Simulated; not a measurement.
# Charge state +4 of As_Na in NaAsF6 (R-3)

One charge state (+4) of a antisite in NaAsF6 (R-3), run in a cell of 64 host atoms with 1 Na taken out and 1 As put in.

Program: an electronic-structure code. Level of theory: plane-wave PAW DFT, PBEsol; relaxation of a defect supercell at fixed charge in a uniform background. Results are calculated unless marked as measured.

### 1. Starting point

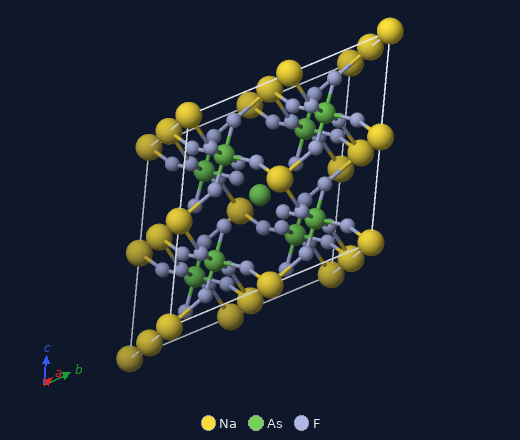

The starting structure, seen slightly off an axis (sodium yellow, arsenic green, fluorine light blue). Bonds to atoms that aren't drawn are left out. Some periodic images of atoms are drawn too.

The cell holds 64 atoms: 7 Na, 9 As and 48 F. Its edges and angles: a = 11.316 Å, b = 11.316 Å, c = 11.316 Å, α = 56.8°, β = 56.8°, γ = 56.8°. It derives from NaAsF6 (space group R-3). Nearest the centre at fractional (0.250, 0.250, 0.750): As9 at 0.00 Å, F14 at 2.32 Å, F11 at 2.32 Å, F15 at 2.32 Å, F16 at 2.32 Å, F13 at 2.32 Å, F12 at 2.32 Å, F24 at 3.81 Å. The cell carries charge +4.

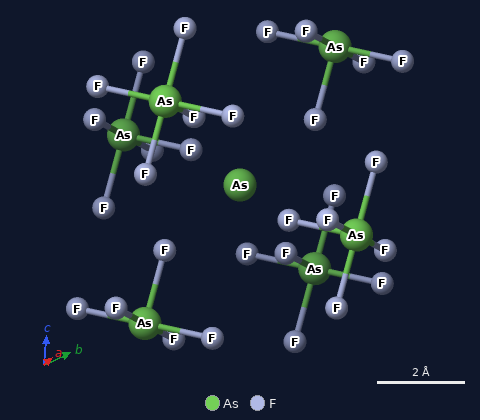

The atoms within 5 Å of the centre.

Known beforehand: the electronic dielectric constant, 1.84, and the static one, (3.75, 3.75, 3.97), from a response run on this crystal (DFPT, PBEsol) at that run's own cell.

The cell's shortest repeat is 10.8 Å.

### 2. Geometry, PBEsol

Random displacements of about 0.05 Å break the site symmetry at the start, so that the relaxation can reach a distorted minimum if there is one. Forces are taken at one point at (¼, ¼, ¼). The cell holds 4 electrons fewer than the neutral one, with a uniform background that keeps it neutral on the whole.

Input file qp4.relax/input.yaml:

```yaml
crystal:
  lattice:
    - [5.38044056, 3.10639881, 9.45774258]
    - [-5.38044056, 3.10639881, 9.45774258]
    - [0.0, -6.21279762, 9.45774258]
  atoms:
    - { symbol: Na, position: [0.25, 0.25, 0.25] }
    - { symbol: As, position: [0.0, 0.0, 0.0] }
    - { symbol: F, position: [0.10462578, 0.447889, 0.34062263] }
    - { symbol: F, position: [0.447889, 0.34062263, 0.10462578] }
    - { symbol: F, position: [0.34062263, 0.10462578, 0.447889] }
    - { symbol: F, position: [0.39537422, 0.052111, 0.15937737] }
    - { symbol: F, position: [0.052111, 0.15937737, 0.39537422] }
    - { symbol: F, position: [0.15937737, 0.39537422, 0.052111] }
    - { symbol: As, position: [0.25, 0.25, 0.75] }
    - { symbol: As, position: [0.0, 0.0, 0.5] }
    - { symbol: F, position: [0.10462578, 0.447889, 0.84062263] }
    - { symbol: F, position: [0.447889, 0.34062263, 0.60462578] }
    - { symbol: F, position: [0.34062263, 0.10462578, 0.947889] }
    - { symbol: F, position: [0.39537422, 0.052111, 0.65937737] }
    - { symbol: F, position: [0.052111, 0.15937737, 0.89537422] }
    - { symbol: F, position: [0.15937737, 0.39537422, 0.552111] }
    - { symbol: Na, position: [0.25, 0.75, 0.25] }
    - { symbol: As, position: [0.0, 0.5, 0.0] }
    - { symbol: F, position: [0.10462578, 0.947889, 0.34062263] }
    - { symbol: F, position: [0.447889, 0.84062263, 0.10462578] }
    - { symbol: F, position: [0.34062263, 0.60462578, 0.447889] }
    - { symbol: F, position: [0.39537422, 0.552111, 0.15937737] }
    - { symbol: F, position: [0.052111, 0.65937737, 0.39537422] }
    - { symbol: F, position: [0.15937737, 0.89537422, 0.052111] }
    - { symbol: Na, position: [0.25, 0.75, 0.75] }
    - { symbol: As, position: [0.0, 0.5, 0.5] }
    - { symbol: F, position: [0.10462578, 0.947889, 0.84062263] }
    - { symbol: F, position: [0.447889, 0.84062263, 0.60462578] }
    - { symbol: F, position: [0.34062263, 0.60462578, 0.947889] }
    - { symbol: F, position: [0.39537422, 0.552111, 0.65937737] }
    - { symbol: F, position: [0.052111, 0.65937737, 0.89537422] }
    - { symbol: F, position: [0.15937737, 0.89537422, 0.552111] }
    - { symbol: Na, position: [0.75, 0.25, 0.25] }
    - { symbol: As, position: [0.5, 0.0, 0.0] }
    - { symbol: F, position: [0.60462578, 0.447889, 0.34062263] }
    - { symbol: F, position: [0.947889, 0.34062263, 0.10462578] }
    - { symbol: F, position: [0.84062263, 0.10462578, 0.447889] }
    - { symbol: F, position: [0.89537422, 0.052111, 0.15937737] }
    - { symbol: F, position: [0.552111, 0.15937737, 0.39537422] }
    - { symbol: F, position: [0.65937737, 0.39537422, 0.052111] }
    - { symbol: Na, position: [0.75, 0.25, 0.75] }
    - { symbol: As, position: [0.5, 0.0, 0.5] }
    - { symbol: F, position: [0.60462578, 0.447889, 0.84062263] }
    - { symbol: F, position: [0.947889, 0.34062263, 0.60462578] }
    - { symbol: F, position: [0.84062263, 0.10462578, 0.947889] }
    - { symbol: F, position: [0.89537422, 0.052111, 0.65937737] }
    - { symbol: F, position: [0.552111, 0.15937737, 0.89537422] }
    - { symbol: F, position: [0.65937737, 0.39537422, 0.552111] }
    - { symbol: Na, position: [0.75, 0.75, 0.25] }
    - { symbol: As, position: [0.5, 0.5, 0.0] }
    - { symbol: F, position: [0.60462578, 0.947889, 0.34062263] }
    - { symbol: F, position: [0.947889, 0.84062263, 0.10462578] }
    - { symbol: F, position: [0.84062263, 0.60462578, 0.447889] }
    - { symbol: F, position: [0.89537422, 0.552111, 0.15937737] }
    - { symbol: F, position: [0.552111, 0.65937737, 0.39537422] }
    - { symbol: F, position: [0.65937737, 0.89537422, 0.052111] }
    - { symbol: Na, position: [0.75, 0.75, 0.75] }
    - { symbol: As, position: [0.5, 0.5, 0.5] }
    - { symbol: F, position: [0.60462578, 0.947889, 0.84062263] }
    - { symbol: F, position: [0.947889, 0.84062263, 0.60462578] }
    - { symbol: F, position: [0.84062263, 0.60462578, 0.947889] }
    - { symbol: F, position: [0.89537422, 0.552111, 0.65937737] }
    - { symbol: F, position: [0.552111, 0.65937737, 0.89537422] }
    - { symbol: F, position: [0.65937737, 0.89537422, 0.552111] }
  host:
    repeats: [2, 2, 2]
    atoms:
      - { symbol: Na, position: [0.5, 0.5, 0.5] }
      - { symbol: As, position: [0.0, 0.0, 0.0] }
      # ... 6 more atoms of the perfect host
total_charge: 4
basis:
  ecutwfc: 420
  xc_grid: 2
hamiltonian:
  xc: pbesol
kpoints:
  mp_grid: { grid: [1, 1, 1], shift: [0.25, 0.25, 0.25] }
scf:
  occupations: { method: fixed }
  max_iter: 60
output:
  forces: true
  charged_corrections:
    epsilon: 1.84
    static_epsilon: [3.75, 3.75, 3.97]
    defect_position: [0.25, 0.25, 0.75]
relax:
  f_tol: 0.02
  max_steps: 80
  random_displacement: { amplitude: 0.05, seed: 6285 }
checkpoint:
  write: "../qp4.relax.run"
  compress: false
  write_wavefunctions: true
  write_every: 100000
```

The run is started by

```console
dft run input.yaml --threads 4 --pin off --max-ram 14131MiB --backend cpu --events-out ev --progress --plain --runs-dir out
```

Numbers of over 12 decimals in the logs are rounded to 6 here.

Log:

```text
[... repeated set-up lines and file paths are left out, and long positions are rounded to six places ...]
Engine: dft, aarch64-unknown-linux-gnu
Pseudopotentials: kind: paw
Pseudopotential: Na, paw, valence charge 9, recommended cutoff 420 eV (normal), Na.paw
Pseudopotential: As, paw, valence charge 15, recommended cutoff 420 eV (normal), As.paw
Pseudopotential: F, paw, valence charge 7, recommended cutoff 420 eV (normal), F.paw
Functional definition: PBEsol
  exchange = pbesol_x
  correlation = pbesol_c
Crystal: 64 atoms, lattice volume = 948.449 Å³
Basis set: ecut = 420 eV, 18487 PW (Γ), exchange–correlation on 160×160×160 points (8 copies of the dense FFT grid, shifted against one another)
Bands: 329, of which v1, the nominal top of the filled ones, is band 265 counted from 1 (264 counted from 0)
Symmetry: 1 space group operations
k-points: 1
Non-local potential: Na, projectors of the file, l = 0: 3, l = 1: 2, l = 2: 1
Non-local potential: As, projectors of the file, l = 0: 2, l = 1: 2, l = 2: 3, l = 3: 1
Non-local potential: F, projectors of the file, l = 0: 2, l = 1: 2, l = 2: 1
PAW form: soft (Blöchl's): semilocal exchange-correlation on the pseudo side does not see the compensation charge
PAW frozen core: Na, regenerated for the run's functional, and the local potential with it (the file was generated under x = pbe(κ = 0.804, μ = 0.219515), c = pbe(β = 0.066725))
PAW frozen core: As, regenerated for the run's functional, and the local potential with it (the file was generated under x = pbe(κ = 0.804, μ = 0.219515), c = pbe(β = 0.066725))
PAW frozen core: F, regenerated for the run's functional, and the local potential with it (the file was generated under x = pbe(κ = 0.804, μ = 0.219515), c = pbe(β = 0.066725))
PAW one-centre angular grid: Na, 110 points (default); XC on 64 Gauss nodes
PAW one-centre angular grid: As, 590 points (default); XC on 64 Gauss nodes
PAW one-centre angular grid: F, 110 points (default); XC on 64 Gauss nodes
Initial density: superposition of atomic densities (neutral atoms scaled as one to the charged cell's electrons: chi_scale 0, normalization atom), corrected by the library's trained network
Initial wavefunctions: pseudopotential atomic-orbital guess
Functional: x = pbesol(κ = 0.804, μ = 0.123457), c = pbesol(β = 0.046)
SCF iter   1: F=—  HF=-92087.254355 eV  |F-HF|=—  |Δ(HF+E_count)|=         —  Δρ=4.44e-2  dr2=2.24e1  ethr=1.77e-3  ⟨swp⟩=4.0  Hψ=1219  notcnv=0  defer=52
preconditioner: auto → Resta (q_TF=auto, 2.476 Å⁻¹)  ε∞=2.7  [insulator: Δε(μ)=0.045 eV  Ē_g=19.047 eV  n_scr=258 (ndim 8)  ℏωp=24.9 eV  f_vac=0.319  ε∞_Penn≈2.7]
SCF iter   2: F=—  HF=-92090.985624 eV  |F-HF|=—  |Δ(HF+E_count)|=    3.73e0  Δρ=5.80e-2  dr2=2.96e1  ethr=1.77e-3  ⟨swp⟩=3.0  Hψ=574  notcnv=0  defer=61
SCF iter   3: F=—  HF=-92087.963557 eV  |F-HF|=—  |Δ(HF+E_count)|=    3.02e0  Δρ=5.56e-2  dr2=3.10e1  ethr=1.77e-3  ⟨swp⟩=2.0  Hψ=559  notcnv=0  defer=60
SCF iter   4: F=—  HF=-92086.883614 eV  |F-HF|=—  |Δ(HF+E_count)|=    1.08e0  Δρ=4.56e-2  dr2=2.16e1  ethr=1.77e-3  ⟨swp⟩=2.0  Hψ=536  notcnv=0  defer=60
SCF iter   5: F=—  HF=-92086.432455 eV  |F-HF|=—  |Δ(HF+E_count)|=   4.51e-1  Δρ=3.55e-2  dr2=1.34e1  ethr=1.77e-3  ⟨swp⟩=2.0  Hψ=355  notcnv=0  defer=60
SCF iter   6: F=—  HF=-92086.007729 eV  |F-HF|=—  |Δ(HF+E_count)|=   4.25e-1  Δρ=3.93e-2  dr2=1.69e1  ethr=1.77e-3  ⟨swp⟩=2.0  Hψ=463  notcnv=0  defer=60
SCF iter   7: F=—  HF=-92085.798643 eV  |F-HF|=—  |Δ(HF+E_count)|=   2.09e-1  Δρ=3.63e-2  dr2=1.48e1  ethr=1.77e-3  ⟨swp⟩=1.0  Hψ=354  notcnv=0  defer=60
SCF iter   8: F=—  HF=-92085.687837 eV  |F-HF|=—  |Δ(HF+E_count)|=   1.11e-1  Δρ=3.74e-2  dr2=1.48e1  ethr=1.77e-3  ⟨swp⟩=2.0  Hψ=271  notcnv=0  defer=60
SCF iter   9: F=—  HF=-92085.728561 eV  |F-HF|=—  |Δ(HF+E_count)|=   4.07e-2  Δρ=3.48e-2  dr2=1.26e1  ethr=1.77e-3  ⟨swp⟩=1.0  Hψ=269  notcnv=0  defer=60
SCF iter  10: F=—  HF=-92086.322572 eV  |F-HF|=—  |Δ(HF+E_count)|=   5.94e-1  Δρ=4.56e-2  dr2=2.00e1  ethr=1.77e-3  ⟨swp⟩=2.0  Hψ=356  notcnv=0  defer=60
[...]
SCF iter  51: F=—  HF=-92084.908982 eV  |F-HF|=—  |Δ(HF+E_count)|=   2.91e-3  Δρ=1.09e-2  dr2=9.08e-1  ethr=4.52e-5  ⟨swp⟩=1.0  Hψ=269  notcnv=0  defer=60
SCF iter  52: F=—  HF=-92084.914041 eV  |F-HF|=—  |Δ(HF+E_count)|=   5.06e-3  Δρ=1.71e-2  dr2=3.77e0  ethr=4.52e-5  ⟨swp⟩=1.0  Hψ=269  notcnv=0  defer=60  recentre
SCF iter  53: F=—  HF=-92084.906404 eV  |F-HF|=—  |Δ(HF+E_count)|=   7.64e-3  Δρ=7.12e-3  dr2=3.50e-1  ethr=4.52e-5  ⟨swp⟩=1.0  Hψ=269  notcnv=0  defer=60
SCF iter  54: F=—  HF=-92084.904582 eV  |F-HF|=—  |Δ(HF+E_count)|=   1.82e-3  Δρ=5.25e-3  dr2=1.95e-1  ethr=4.52e-5  ⟨swp⟩=1.0  Hψ=269  notcnv=0  defer=60
SCF iter  55: F=—  HF=-92084.903155 eV  |F-HF|=—  |Δ(HF+E_count)|=   1.43e-3  Δρ=4.32e-3  dr2=9.43e-2  ethr=3.67e-5  ⟨swp⟩=1.0  Hψ=269  notcnv=0  defer=60
SCF iter  56: F=—  HF=-92084.914081 eV  |F-HF|=—  |Δ(HF+E_count)|=   1.09e-2  Δρ=2.04e-2  dr2=4.22e0  ethr=1.78e-5  ⟨swp⟩=1.0  Hψ=269  notcnv=0  defer=60  recentre
SCF iter  57: F=—  HF=-92084.907205 eV  |F-HF|=—  |Δ(HF+E_count)|=   6.88e-3  Δρ=1.92e-2  dr2=3.54e0  ethr=1.78e-5  ⟨swp⟩=1.0  Hψ=269  notcnv=0  defer=60
SCF iter  58: F=—  HF=-92084.904477 eV  |F-HF|=—  |Δ(HF+E_count)|=   2.73e-3  Δρ=8.28e-3  dr2=6.71e-1  ethr=1.78e-5  ⟨swp⟩=1.0  Hψ=602  notcnv=0
SCF iter  59: F=—  HF=-92084.903573 eV  |F-HF|=—  |Δ(HF+E_count)|=   9.04e-4  Δρ=6.99e-3  dr2=4.41e-1  ethr=1.78e-5  ⟨swp⟩=1.0  Hψ=602  notcnv=0
SCF iter  60: F=—  HF=-92084.903605 eV  |F-HF|=—  |Δ(HF+E_count)|=   3.26e-5  Δρ=5.77e-3  dr2=2.83e-1  ethr=1.78e-5  ⟨swp⟩=1.0  Hψ=602  notcnv=0
Error: did not converge after 60 iterations: dr2 = 2.83e-1 (threshold 1.00e-5), under the density mixer `msr1`, which `scf.mixing.algorithm: auto` chose by the deck's other keys (type `scf.mixing.algorithm: msr1` to keep it); [...]
```

The job ended after 44 s (4 threads of Arm Neoverse V2, shared host; peak memory 1.7 GiB).

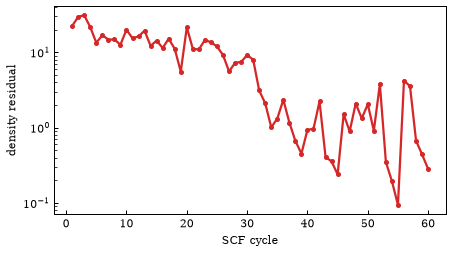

Residual by cycle in this run.

No converged result was reached; the numbers in the log don't describe the system.

After 60 cycles the residual stands at 0.28, against 8.0 at cycle 31 and a least value of 0.094. The cap of 60 cycles in the input ended the loop.

The program's message: “Error: did not converge after 60 iterations: dr2 = 2.83e-1 (threshold 1.00e-5), under the density mixer `msr1`, which `scf.mixing.algorithm: auto` chose by the deck's other keys (type `scf.mixing.algo …”

### 3. Geometry

Random displacements of about 0.05 Å break the site symmetry at the start, so that the relaxation can reach a distorted minimum if there is one. Forces are taken at one point at (¼, ¼, ¼). The cell holds 4 electrons fewer than the neutral one, with a uniform background that keeps it neutral on the whole.

The mend: a small smearing, so that levels that cross can share an electron.

qp4.relax_smeared/input.yaml, as its differences from qp4.relax/input.yaml of step 2:

```diff
@@ -85,3 +85,3 @@
 scf:
-  occupations: { method: fixed }
+  occupations: { method: fermi_dirac, width: 0.01 }
   max_iter: 60
@@ -98,3 +98,3 @@
 checkpoint:
-  write: "../qp4.relax.run"
+  write: "../qp4.relax_smeared.run"
   compress: false
```

Log:

```text
[... repeated set-up lines and file paths are left out, and long positions are rounded to six places ...]
Engine: dft, aarch64-unknown-linux-gnu
Pseudopotentials: kind: paw
Pseudopotential: Na, paw, valence charge 9, recommended cutoff 420 eV (normal), Na.paw
Pseudopotential: As, paw, valence charge 15, recommended cutoff 420 eV (normal), As.paw
Pseudopotential: F, paw, valence charge 7, recommended cutoff 420 eV (normal), F.paw
Functional definition: PBEsol
  exchange = pbesol_x
  correlation = pbesol_c
Crystal: 64 atoms, lattice volume = 948.449 Å³
Basis set: ecut = 420 eV, 18487 PW (Γ), exchange–correlation on 160×160×160 points (8 copies of the dense FFT grid, shifted against one another)
Bands: 329, of which v1, the nominal top of the filled ones, is band 265 counted from 1 (264 counted from 0)
Symmetry: 1 space group operations
k-points: 1
Non-local potential: Na, projectors of the file, l = 0: 3, l = 1: 2, l = 2: 1
Non-local potential: As, projectors of the file, l = 0: 2, l = 1: 2, l = 2: 3, l = 3: 1
Non-local potential: F, projectors of the file, l = 0: 2, l = 1: 2, l = 2: 1
PAW form: soft (Blöchl's): semilocal exchange-correlation on the pseudo side does not see the compensation charge
PAW frozen core: Na, regenerated for the run's functional, and the local potential with it (the file was generated under x = pbe(κ = 0.804, μ = 0.219515), c = pbe(β = 0.066725))
PAW frozen core: As, regenerated for the run's functional, and the local potential with it (the file was generated under x = pbe(κ = 0.804, μ = 0.219515), c = pbe(β = 0.066725))
PAW frozen core: F, regenerated for the run's functional, and the local potential with it (the file was generated under x = pbe(κ = 0.804, μ = 0.219515), c = pbe(β = 0.066725))
PAW one-centre angular grid: Na, 110 points (default); XC on 64 Gauss nodes
PAW one-centre angular grid: As, 590 points (default); XC on 64 Gauss nodes
PAW one-centre angular grid: F, 110 points (default); XC on 64 Gauss nodes
Initial density: superposition of atomic densities (neutral atoms scaled as one to the charged cell's electrons: chi_scale 0, normalization atom), corrected by the library's trained network
Initial wavefunctions: pseudopotential atomic-orbital guess
Functional: x = pbesol(κ = 0.804, μ = 0.123457), c = pbesol(β = 0.046)
SCF iter   1: F=—  HF=-92087.256768 eV  |F-HF|=—  |Δ(HF+E_count)|=         —  Δρ=4.23e-2  dr2=2.20e1  ethr=1.77e-3  ⟨swp⟩=5.0  Hψ=1294  notcnv=0  defer=20
preconditioner: auto → LDOS  [insulator: Δε(μ)=0.045 eV  Ē_g=19.039 eV  σ=0.010 eV  W_gap=0.81  n_scr=258 (ndim 8)  ℏωp=24.9 eV  f_vac=0.319  D(μ)=34.46/eV (n_scr^D=276)  ε∞_Penn≈2.7  β→1.0]
SCF iter   2: F=—  HF=-92088.314303 eV  |F-HF|=—  |Δ(HF+E_count)|=    1.06e0  Δρ=6.48e-2  dr2=3.54e1  ethr=1.77e-3  ⟨swp⟩=3.0  Hψ=554  notcnv=0  defer=59
SCF iter   3: F=—  HF=-92087.353460 eV  |F-HF|=—  |Δ(HF+E_count)|=   9.61e-1  Δρ=4.53e-2  dr2=2.01e1  ethr=1.77e-3  ⟨swp⟩=4.0  Hψ=1008  notcnv=0  defer=59
SCF iter   4: F=—  HF=-92086.845064 eV  |F-HF|=—  |Δ(HF+E_count)|=   5.08e-1  Δρ=5.26e-2  dr2=2.79e1  ethr=1.77e-3  ⟨swp⟩=3.0  Hψ=864  notcnv=0  defer=59
SCF iter   5: F=—  HF=-92086.014487 eV  |F-HF|=—  |Δ(HF+E_count)|=   8.31e-1  Δρ=4.15e-2  dr2=1.78e1  ethr=1.77e-3  ⟨swp⟩=2.0  Hψ=408  notcnv=0  defer=59
SCF iter   6: F=—  HF=-92085.683743 eV  |F-HF|=—  |Δ(HF+E_count)|=   3.31e-1  Δρ=2.56e-2  dr2=6.40e0  ethr=1.77e-3  ⟨swp⟩=2.0  Hψ=271  notcnv=0  defer=59
SCF iter   7: F=—  HF=-92085.432032 eV  |F-HF|=—  |Δ(HF+E_count)|=   2.52e-1  Δρ=2.70e-2  dr2=7.56e0  ethr=1.21e-3  ⟨swp⟩=2.0  Hψ=271  notcnv=0  defer=59
SCF iter   8: F=—  HF=-92085.349545 eV  |F-HF|=—  |Δ(HF+E_count)|=   8.25e-2  Δρ=2.15e-2  dr2=5.49e0  ethr=1.21e-3  ⟨swp⟩=1.0  Hψ=379  notcnv=0  defer=59
SCF iter   9: F=—  HF=-92085.352091 eV  |F-HF|=—  |Δ(HF+E_count)|=   2.55e-3  Δρ=3.29e-2  dr2=1.07e1  ethr=1.04e-3  ⟨swp⟩=2.0  Hψ=271  notcnv=0  defer=59
[...]
SCF iter  52: F=—  HF=-92084.944189 eV  |F-HF|=—  |Δ(HF+E_count)|=   3.23e-5  Δρ=2.97e-4  dr2=9.23e-4  ethr=4.90e-8  ⟨swp⟩=1.0  Hψ=270  notcnv=0  defer=59  recentre
[...]
SCF iter  54: F=—  HF=-92084.944210 eV  |F-HF|=—  |Δ(HF+E_count)|=   2.18e-6  Δρ=2.96e-4  dr2=1.25e-3  ethr=4.90e-8  ⟨swp⟩=1.0  Hψ=270  notcnv=0  defer=59
SCF iter  55: F=—  HF=-92084.944212 eV  |F-HF|=—  |Δ(HF+E_count)|=   2.19e-6  Δρ=2.81e-4  dr2=1.28e-3  ethr=4.90e-8  ⟨swp⟩=1.0  Hψ=270  notcnv=0  defer=59
SCF iter  56: F=—  HF=-92084.944209 eV  |F-HF|=—  |Δ(HF+E_count)|=   2.70e-6  Δρ=1.36e-4  dr2=2.00e-4  ethr=4.90e-8  ⟨swp⟩=1.0  Hψ=270  notcnv=0  defer=59
SCF iter  57: F=—  HF=-92084.944210 eV  |F-HF|=—  |Δ(HF+E_count)|=   9.24e-7  Δρ=6.46e-5  dr2=2.19e-5  ethr=3.78e-8  ⟨swp⟩=1.0  Hψ=270  notcnv=0  defer=59
SCF iter  58: F=—  HF=-92084.944212 eV  |F-HF|=—  |Δ(HF+E_count)|=   1.83e-6  Δρ=6.64e-5  dr2=4.24e-5  ethr=4.13e-9  ⟨swp⟩=1.0  Hψ=603  notcnv=0
SCF iter  59: F=—  HF=-92084.944214 eV  |F-HF|=—  |Δ(HF+E_count)|=   2.05e-6  Δρ=1.20e-4  dr2=1.76e-4  ethr=4.13e-9  ⟨swp⟩=1.0  Hψ=603  notcnv=0  recentre
SCF iter  60: F=—  HF=-92084.944216 eV  |F-HF|=—  |Δ(HF+E_count)|=   1.85e-6  Δρ=6.21e-5  dr2=4.24e-5  ethr=4.13e-9  ⟨swp⟩=1.0  Hψ=603  notcnv=0
Error: did not converge after 60 iterations: dr2 = 4.24e-5 (threshold 1.00e-5), under the density mixer `msr1`, which `scf.mixing.algorithm: auto` chose by the deck's other keys (type `scf.mixing.algorithm: msr1` to keep it); [...]
```

Wall time 50 s (4 threads); peak memory 1.8 GiB.

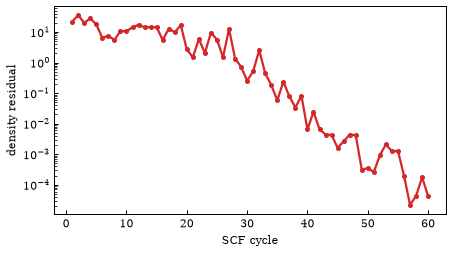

Residual by cycle in this run.

The run stopped without converging, so none of its numbers is a property of the system.

After 60 cycles the residual stands at 4.2e-5, against 0.51 at cycle 31 and a least value of 2.2e-5. The cap of 60 cycles in the input ended the loop.

The program's message: “Error: did not converge after 60 iterations: dr2 = 4.24e-5 (threshold 1.00e-5), under the density mixer `msr1`, which `scf.mixing.algorithm: auto` chose by the deck's other keys (type `scf.mixing.algo …”

[Logs are printed without paths, hosts, clocks, repeated set-up lines and the standing remarks that a program may print on its own settings, such as how far it seeks lower states.]

[Hosts, paths, dates, database ids (printed as entryN), source tags and the programs' standing remarks are cut or masked in the printed files.]

[A defect's name tells the site on which it was built; relaxed atoms can leave that site.]

[For some hosts the program warned that the k-mesh of the response run may be too coarse for force constants and the static dielectric constant; such warnings are not shown here.]
